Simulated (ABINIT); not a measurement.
Two runs on Diamond (Fd-3m, 2 atoms a cell).

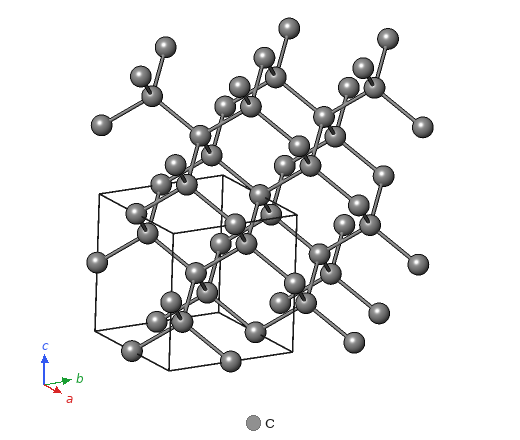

The structure (carbon grey). 1×2×2 conventional cells are drawn. Some periodic images of atoms are drawn too.

It takes space group Fd-3m (No. 227, cubic). Conventional cell: a = 3.567 Å, b = 3.567 Å, c = 3.567 Å, α = 90.00°, β = 90.00°, γ = 90.00°. Nearest to C lie 4 C at 1.54 Å.

```cif
data_structure
_symmetry_space_group_name_H-M 'P 1'
_symmetry_Int_Tables_number 1
_cell_length_a 2.5221
_cell_length_b 2.5221
_cell_length_c 2.5221
_cell_angle_alpha 60.000
_cell_angle_beta 60.000
_cell_angle_gamma 60.000
_cell_volume 11.34
loop_
_atom_site_label
_atom_site_type_symbol
_atom_site_fract_x
_atom_site_fract_y
_atom_site_fract_z
_atom_site_occupancy
C1 C 0.00000 0.00000 0.00000 1
C2 C 0.25000 0.25000 0.25000 1
```

The cell and positions come from the Crystallography Open Database and are kept as given unless a step says otherwise.

The first (ABINIT, G0W0 on PBE, norm-conserving files, 8×8×8 mesh, 39 bands, screening to 149.7 eV, Godby-Needs plasmon pole) moved the gap on the mesh from 4.19 eV to 5.41 eV.

**Question.** What gap does the second give (ABINIT, G0W0 on PBE, norm-conserving files, 8×8×8 mesh, 61 bands, screening to 203.5 eV, Godby-Needs plasmon pole)?

5.43 eV, that is +0.02 eV from the first. More bands and a higher cutoff deepen the correlation part, unequally for the two edges.

Wall times in the study that this comes from, which may hold more runs than are used here (ABINIT, PBE, C, 2 atoms, cutoff 37 Ha), all on 4 MPI ranks of Arm Neoverse V1, shared host:

| run | k-mesh | bands | screening cutoff | frequencies | wall time |
| --- | --- | --- | --- | --- | --- |
| SCF | 10×10×10 | – | – | – | 3.9 s |
| states at fixed density | 8×8×8 | 299 | – | – | 8.6 s |
| screening | 8×8×8 | 39 | 5.5 Ha | plasmon pole | 22 s |
| G0W0 self-energy | 8×8×8 | 39 | 5.5 Ha | plasmon pole | 4.7 s |
| screening | 8×8×8 | 61 | 7.5 Ha | plasmon pole | 36 s |
| G0W0 self-energy | 8×8×8 | 61 | 7.5 Ha | plasmon pole | 6.7 s |

Each time is that of one step. Some steps read the files of earlier runs, which need not all be listed here.

[Paths, hosts, dates, memory and timing lines, banners, echoed tables and standing remarks are left out of the program output.]

[Logs are printed without paths, hosts, clocks, repeated set-up lines and the standing remarks that a program may print on its own settings, such as how far it seeks lower states.]

[Runs of the session that timed out or met a known fault of the program may be left out.]

[Hosts, paths, dates, database ids (printed as entryN), source tags and the programs' standing remarks are cut or masked in the printed files.]

[G0W0 gaps are taken among the corrected bands and points alone; a level outside them can change the order at an edge.]

[Where the unnamed code stands beside ABINIT at settings called matched, ABINIT's density can come from a denser mesh and the files from another edition; pairs whose starting gaps differed by over 0.03 eV were left out, so agreement reads better than it is.]
